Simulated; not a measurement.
# Collinear magnetic orders of CrTe

A self-consistent run ends on one state, which hangs on the start. Several orders of CrTe are therefore started and their energies compared.

Main program and level: unnamed code; PBEsol with U = 3.5 eV on Cr d; plane-wave spin-polarised DFT, collinear, default PAW files, self-consistent single point.

Experimental background.

“Strong intrinsic room-temperature ferromagnetism in freestanding non-van der Waals ultrathin 2D crystals” (2021, pmc:8478980) reports for CrTe, NiAs-type hexagonal, by vibrating sample magnetometry (bulk CrTe grown from CrCl3 and Te, 2 K): moment (saturation moment per Cr, bulk) about 2.3 μB [saturation magnetization of bulk powder-grown sample converted to moment per Cr].

Report form: the programs' logs are mostly left out.

## 1. Starting point

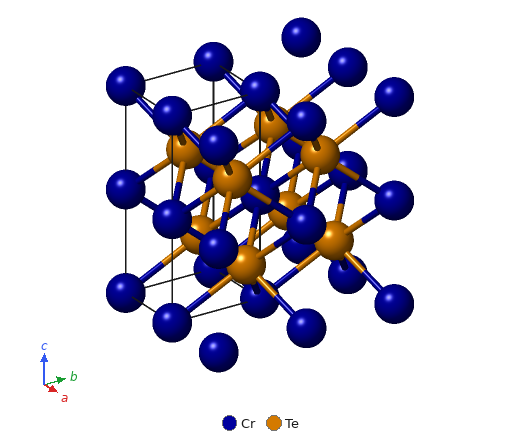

The starting structure, seen slightly off an axis (chromium blue, tellurium orange). 2×2×1 cells are drawn. Bonds to atoms that aren't drawn are left out. Some periodic images of atoms are drawn too.

## 2. Run 1 (ferro ++)

The density is converged from the given moments; the state reached depends on that start.

All moments start parallel, the simplest order.

Contents of input.yaml:

```yaml
crystal:
  lattice:
    - [3.981, 0.0, 0.0]
    - [-1.9905, 3.4476471325, 0.0]
    - [0.0, 0.0, 6.211]
  atoms:
    - { symbol: Cr, position: [0.0, 0.0, 0.0], spin: 3.0 }
    - { symbol: Cr, position: [0.0, 0.0, 0.5], spin: 3.0 }
    - { symbol: Te, position: [0.3333333333, 0.6666666667, 0.25] }
    - { symbol: Te, position: [0.6666666667, 0.3333333333, 0.75] }
magnetization:
  spin_polarized: true
kpoints:
  mp_grid: { grid: [8, 8, 6] }
hamiltonian:
  xc: pbesol
  hubbard: { sites: [{ species: Cr, l: d, u_eff: 3.5 }] }
scf:
  occupations: { method: fermi_dirac, width: 0.1 }
checkpoint:
  write: ground.run
  compress: false
  write_wavefunctions: false
  write_every: 100000
output:
  write_density: true
  write_potential: true
  elf: true
  volumetric_format: npy
```

On the command line:

```sh
$ dft run input.yaml --threads 2 --pin off --max-ram 5120MiB --backend cpu --events-out ev --progress --plain --runs-dir out
```

The job ended after 9.2 s (2 threads of Arm Neoverse V2, shared host; peak memory 0.56 GiB).

Site moment by atom:

```
atom  site moment (μB)
 Cr1              3.86
 Cr2              3.86
 Te3             -0.21
 Te4             -0.21
```

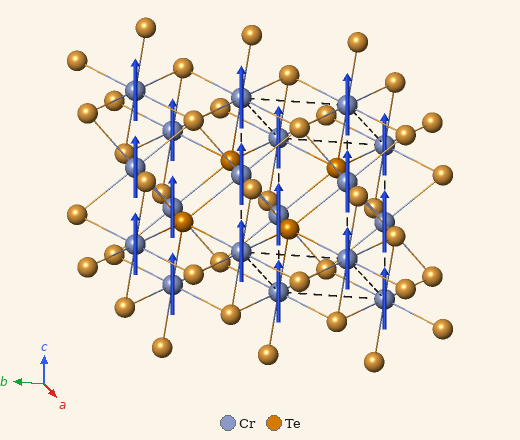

Site moment as arrows, the longest 3.86 μB. Up and down stand for the sign. Arrows give size and sign along the axis of quantisation, drawn up and down the page. 1×2×1 cells are drawn. Some periodic images of atoms are drawn too.

The run ends ferromagnetic, with moments up to 3.86 μB.

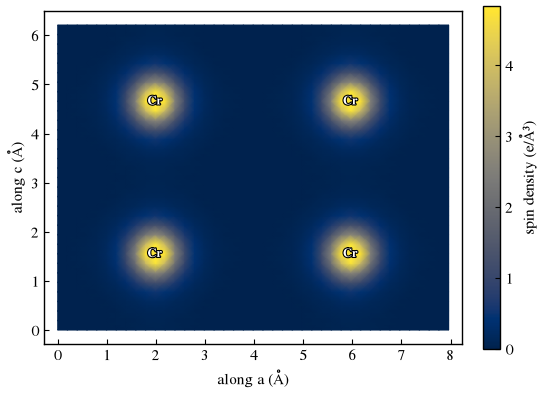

Spin density in the ac plane at fractional y = 0.000, with atoms of Cr within 0.2 Å of it. The map starts off the cell's origin, so that atoms lie inside it.

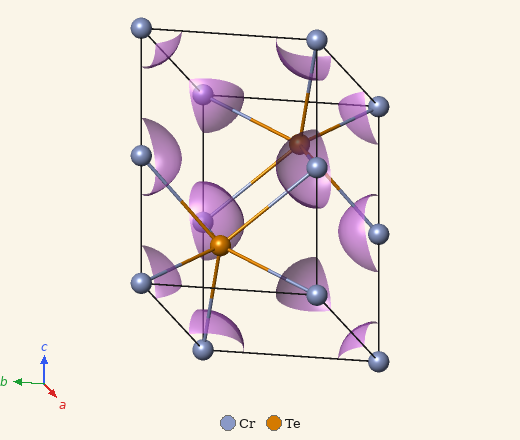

Surface of spin density = 0.26 e/Å³, which holds about 70 % of the integral of its size. Bonds to atoms that aren't drawn are left out.

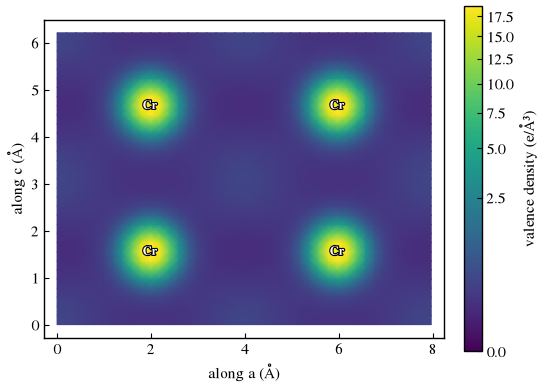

Valence density in the ac plane at fractional y = 0.000, with atoms of Cr within 0.2 Å of it. It is the smooth field of the valence electrons, not physical close to the nuclei. The map starts off the cell's origin, so that atoms lie inside it. The colour scale is stretched toward low values.

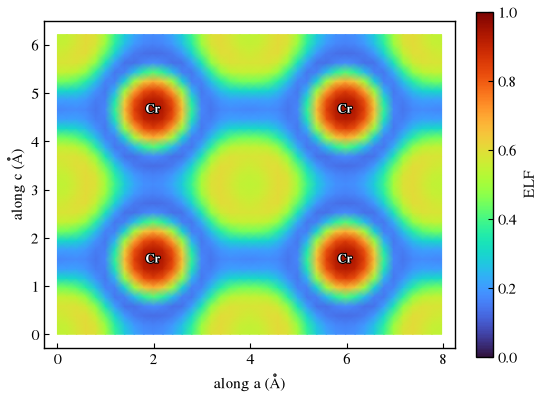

ELF in the ac plane at fractional y = 0.000, with atoms of Cr within 0.2 Å of it. It is the smooth field of the valence electrons, not physical close to the nuclei. The map starts off the cell's origin, so that atoms lie inside it.

## 3. Order 2, typed as antiferro q=(0,0,1/2) +−+−

Wavevectors q are in fractions of the reciprocal vectors of the first cell as typed.

Opposed moments come next; the k mesh has the same density, so that energies compare.

To compare like with like, the orbital state of the lowest run so far is carried over.

This order needs a doubled cell of 8 atoms.

Contents of input.yaml:

```yaml
crystal:
  lattice:
    - [3.981, 0.0, 0.0]
    - [-1.9905, 3.4476471325, 0.0]
    - [0.0, 0.0, 12.422]
  atoms:
    - { symbol: Cr, position: [0.0, 0.0, 0.0], spin: 3.0 }
    - { symbol: Cr, position: [0.0, 0.0, 0.5], spin: -3.0 }
    - { symbol: Cr, position: [0.0, 0.0, 0.25], spin: 3.0 }
    - { symbol: Cr, position: [0.0, 0.0, 0.75], spin: -3.0 }
    - { symbol: Te, position: [0.3333333333, 0.6666666667, 0.125] }
    - { symbol: Te, position: [0.3333333333, 0.6666666667, 0.625] }
    - { symbol: Te, position: [0.6666666667, 0.3333333333, 0.375] }
    - { symbol: Te, position: [0.6666666667, 0.3333333333, 0.875] }
magnetization:
  spin_polarized: true
kpoints:
  mp_grid: { grid: [8, 8, 3] }
hamiltonian:
  xc: pbesol
  hubbard:
    occupation_matrices:
      a0_more:
        matrix:
          - [0.9763, 0.0, 0.0, 0.0, 0.0]
          - [0.0, 0.8836, 0.0, 0.0, -0.0697]
          - [0.0, 0.0, 0.8836, -0.0697, 0.0]
          - [0.0, 0.0, -0.0697, 0.9325, 0.0]
          - [0.0, -0.0697, 0.0, 0.0, 0.9325]
      a0_less:
        matrix:
          - [0.0425, 0.0, 0.0, 0.0, 0.0]
          - [0.0, 0.098, 0.0, 0.0, 0.0468]
          - [0.0, 0.0, 0.098, 0.0468, 0.0]
          - [0.0, 0.0, 0.0468, 0.0662, 0.0]
          - [0.0, 0.0468, 0.0, 0.0, 0.0662]
      a1_more:
        matrix:
          - [0.9763, 0.0, 0.0, 0.0, 0.0]
          - [0.0, 0.8836, 0.0, 0.0, 0.0697]
          - [0.0, 0.0, 0.8836, 0.0697, 0.0]
          - [0.0, 0.0, 0.0697, 0.9325, 0.0]
          - [0.0, 0.0697, 0.0, 0.0, 0.9325]
      a1_less:
        matrix:
          - [0.0425, 0.0, 0.0, 0.0, 0.0]
          - [0.0, 0.098, 0.0, 0.0, -0.0468]
          - [0.0, 0.0, 0.098, -0.0468, 0.0]
          - [0.0, 0.0, -0.0468, 0.0662, 0.0]
          - [0.0, -0.0468, 0.0, 0.0, 0.0662]
    sites:
      - { site: 0, l: d, u_eff: 3.5, starting_ns: [{ spin: up, occupation_matrix: a0_more }, { spin: down, occupation_matrix: a0_less }] }
      - { site: 1, l: d, u_eff: 3.5, starting_ns: [{ spin: up, occupation_matrix: a0_less }, { spin: down, occupation_matrix: a0_more }] }
      - { site: 2, l: d, u_eff: 3.5, starting_ns: [{ spin: up, occupation_matrix: a1_more }, { spin: down, occupation_matrix: a1_less }] }
      - { site: 3, l: d, u_eff: 3.5, starting_ns: [{ spin: up, occupation_matrix: a1_less }, { spin: down, occupation_matrix: a1_more }] }
scf:
  occupations: { method: fermi_dirac, width: 0.1 }
  lower_state_search: "off"
checkpoint:
  write: ground.run
  compress: false
  write_wavefunctions: false
  write_every: 100000
```

The job ended after 17 s (2 threads; peak memory 0.72 GiB).

Site moment by atom:

```csv
atom,site moment (μB)
Cr1,3.83
Cr2,-3.83
Cr3,3.83
Cr4,-3.83
Te5,-0.20
Te6,0.20
Te7,0.00
Te8,0.00
```

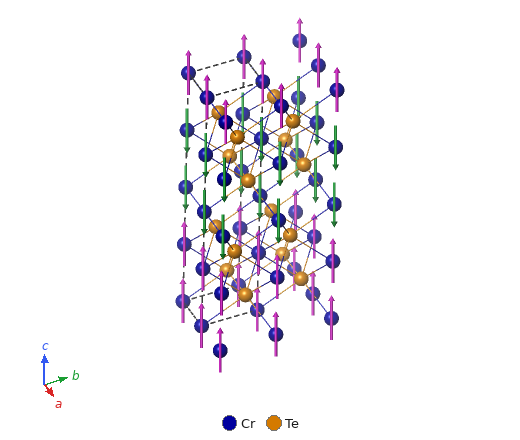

Site moment as arrows, the longest 3.83 μB. Up and down stand for the sign. Arrows give size and sign along the axis of quantisation, drawn up and down the page. The two directions have two colours. Bonds to atoms that aren't drawn are left out. 2×2×1 cells are drawn. Some periodic images of atoms are drawn too.

The run ends antiferromagnetic, with moments up to 3.83 μB, 67.1 meV an atom above the first run in free energy.

## 4. Run 3 (antiferro q=(0,1/2,0) +−+−)

A self-consistent run from these starting moments shows which magnetic state they lead to.

The shells start from the occupation matrices of the lowest run so far, in the hope that the orders share one orbital state.

The cell is doubled to 8 atoms to hold this order.

This run holds the same structure in another cell (b 3.981 → 7.962 Å, c 12.422 → 6.211 Å).

input.yaml, the sections that differ from step 3:

```yaml
crystal:
  lattice:
    - [3.981, 0.0, 0.0]
    - [-3.981, 6.895294265, 0.0]
    - [0.0, 0.0, 6.211]
  atoms:
    - { symbol: Cr, position: [0.0, 0.0, 0.0], spin: 3.0 }
    - { symbol: Cr, position: [0.0, 0.5, 0.0], spin: -3.0 }
    - { symbol: Cr, position: [0.0, 0.0, 0.5], spin: 3.0 }
    - { symbol: Cr, position: [0.0, 0.5, 0.5], spin: -3.0 }
    - { symbol: Te, position: [0.3333333333, 0.3333333334, 0.25] }
    - { symbol: Te, position: [0.3333333333, 0.8333333333, 0.25] }
    - { symbol: Te, position: [0.6666666667, 0.1666666666, 0.75] }
    - { symbol: Te, position: [0.6666666667, 0.6666666666, 0.75] }
kpoints:
  mp_grid: { grid: [8, 4, 6] }
# magnetization, hamiltonian, scf, checkpoint: as in step 3
```

The job ended after 45 s (2 threads; peak memory 1.4 GiB).

Site moment by atom:

```
atom  site moment (μB)
 Cr1              3.80
 Cr2             -3.80
 Cr3              3.80
 Cr4             -3.80
 Te5              0.04
 Te6             -0.04
 Te7             -0.04
 Te8              0.04
```

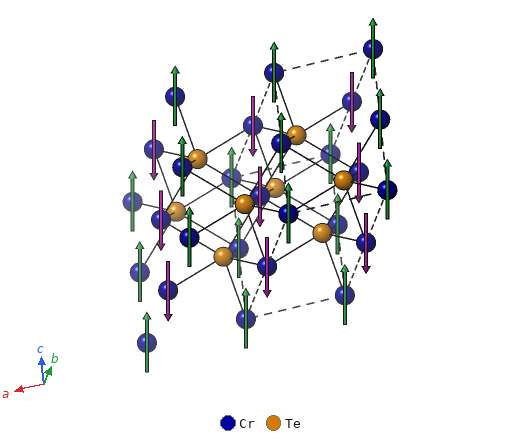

Site moment as arrows, the longest 3.80 μB. Up and down stand for the sign. Arrows give size and sign along the axis of quantisation, drawn up and down the page. The two directions have two colours. Bonds to atoms that aren't drawn are left out. 2×1×1 cells are drawn. Some periodic images of atoms are drawn too.

The run ends antiferromagnetic, with moments up to 3.80 μB, 98.3 meV an atom above the first run in free energy.

## 5. Start 4: antiferro +−

The shells start from the occupation matrices of the lowest run so far, in the hope that the orders share one orbital state.

Contents of input.yaml:

```yaml
crystal:
  lattice:
    - [3.981, 0.0, 0.0]
    - [-1.9905, 3.4476471325, 0.0]
    - [0.0, 0.0, 6.211]
  atoms:
    - { symbol: Cr, position: [0.0, 0.0, 0.0], spin: 3.0 }
    - { symbol: Cr, position: [0.0, 0.0, 0.5], spin: -3.0 }
    - { symbol: Te, position: [0.3333333333, 0.6666666667, 0.25] }
    - { symbol: Te, position: [0.6666666667, 0.3333333333, 0.75] }
magnetization:
  spin_polarized: true
kpoints:
  mp_grid: { grid: [8, 8, 6] }
hamiltonian:
  xc: pbesol
  hubbard:
    occupation_matrices:
      a0_more:
        matrix:
          - [0.9763, 0.0, 0.0, 0.0, 0.0]
          - [0.0, 0.8836, 0.0, 0.0, -0.0697]
          - [0.0, 0.0, 0.8836, -0.0697, 0.0]
          - [0.0, 0.0, -0.0697, 0.9325, 0.0]
          - [0.0, -0.0697, 0.0, 0.0, 0.9325]
      a0_less:
        matrix:
          - [0.0425, 0.0, 0.0, 0.0, 0.0]
          - [0.0, 0.098, 0.0, 0.0, 0.0468]
          - [0.0, 0.0, 0.098, 0.0468, 0.0]
          - [0.0, 0.0, 0.0468, 0.0662, 0.0]
          - [0.0, 0.0468, 0.0, 0.0, 0.0662]
      a1_more:
        matrix:
          - [0.9763, 0.0, 0.0, 0.0, 0.0]
          - [0.0, 0.8836, 0.0, 0.0, 0.0697]
          - [0.0, 0.0, 0.8836, 0.0697, 0.0]
          - [0.0, 0.0, 0.0697, 0.9325, 0.0]
          - [0.0, 0.0697, 0.0, 0.0, 0.9325]
      a1_less:
        matrix:
          - [0.0425, 0.0, 0.0, 0.0, 0.0]
          - [0.0, 0.098, 0.0, 0.0, -0.0468]
          - [0.0, 0.0, 0.098, -0.0468, 0.0]
          - [0.0, 0.0, -0.0468, 0.0662, 0.0]
          - [0.0, -0.0468, 0.0, 0.0, 0.0662]
    sites:
      - { site: 0, l: d, u_eff: 3.5, starting_ns: [{ spin: up, occupation_matrix: a0_more }, { spin: down, occupation_matrix: a0_less }] }
      - { site: 1, l: d, u_eff: 3.5, starting_ns: [{ spin: up, occupation_matrix: a1_less }, { spin: down, occupation_matrix: a1_more }] }
scf:
  occupations: { method: fermi_dirac, width: 0.1 }
  lower_state_search: "off"
checkpoint:
  write: ground.run
  compress: false
  write_wavefunctions: false
  write_every: 100000
```

Elapsed: 9.5 s, on 2 threads; peak memory 0.58 GiB; 19 s of CPU time.

The run ends antiferromagnetic, with moments up to 3.81 μB, 132 meV an atom above the first run in free energy.

## 6. The states side by side

Lowest of the starts tried; no proof of the ground state. Ranking, by row:

```csv
typed order,final state,order kept,energy over the lowest (meV an atom),energy (meV a magnetic atom),largest moment (μB),net moment (μB a cell),atoms
ferro ++,ferromagnetic,yes,0,0,3.861,8.001,4
"antiferro q=(0,0,1/2) +-+-",antiferromagnetic,yes,67.07,134.1,3.833,0,8
"antiferro q=(0,1/2,0) +-+-",antiferromagnetic,yes,98.31,196.6,3.803,0,8
antiferro +-,antiferromagnetic,yes,132.5,265,3.805,0,4
```

## 7. Do the couplings give these energies?

Couplings from a run on the lowest state (constrained moments), the nearest shells, then any above a tenth of the largest J:

```csv
pair,distance (Å),mean J (meV),range within the shell (meV)
Cr–Cr,3.11,-11.5,0
Cr–Cr,3.98,3.02,0
Cr–Cr,5.05,5.73,0
Cr–Cr,6.21,1.13,0
Cr–Cr,6.90,0.0944,0
Cr–Cr,7.38,0.877,0
Cr–Cr,7.56,0.461,0
Cr–Cr,7.96,0.258,0
Cr–Cr,9.28,0.870,1.5
```

With E = −Σ J e·e over ordered pairs, summed pair by pair out to 11.59 Å, the orders cost (meV a magnetic atom):

```csv
typed order,self-consistent,from the couplings
ferro ++,0.0,0.0
"antiferro q=(0,0,1/2) +-+-",134.1,107.3
"antiferro q=(0,1/2,0) +-+-",196.6,153.7
antiferro +-,265.0,110.0
```

## 8. Outcome

```yaml
lowest_state_found: ferromagnetic (typed ferro ++)
largest_site_moment_in_that_state: 3.86 μB
net_moment_a_cell_in_that_state: 8 μB
next_state: antiferromagnetic, 134 meV a magnetic atom higher
```

**Reading.** Of the runs that finished, the ferromagnetic state from the start «ferro ++» lies lowest, with moments up to 3.86 μB, 134 meV a magnetic atom below the next, an antiferromagnetic state. The moments on Cr change by no more than 2 % between the orders, so they keep their size. The couplings rank the orders otherwise than the self-consistent runs; why was not tested.

**Limits.** Only free energies at a smearing of 0.1 eV are compared; with states at the Fermi level the differences shift at zero width. Only 4 distinct end states were reached, which is no proof of the ground state: further patterns and wavevectors are not in the ranking. Computed site moments are spin alone, and a bulk measurement is set against the net moment of the parallel state; measured ones hold the orbital part as well. The cell is a database entry; whether it is the phase that this substance takes at low temperature was not checked, so the results belong to this structure alone. This state has no gap, for one spin at least. Whether the real crystal is a metal was not checked: correlation or a distortion that this level or cell lacks can open a gap in such compounds, and a U can create order in a metal.

Comparison with the measured values:

| quantity | measured | PBEsol with U = 3.5 eV on Cr d |
| --- | --- | --- |
| moment (net of the parallel state, a Cr) (μB) | 2.3 | 4.00 (+73.9 %) |

Measured values from pmc:8478980 (2021).

**Verdict.** The moment is off by +73.9 %. No cell relaxation is part of this session.

[Logs and program files are shortened in this print: banners, set-up blocks, solver, clock and traceback lines can be left out without a mark of their own.]

[Logs are printed without paths, hosts, clocks, repeated set-up lines and the standing remarks that a program may print on its own settings, such as how far it seeks lower states.]

[Hosts, paths, dates, database ids (printed as entryN), source tags and the programs' standing remarks are cut or masked in the printed files.]

[Where a cell is said to come from a database of computed structures, the database is the Materials Project.]
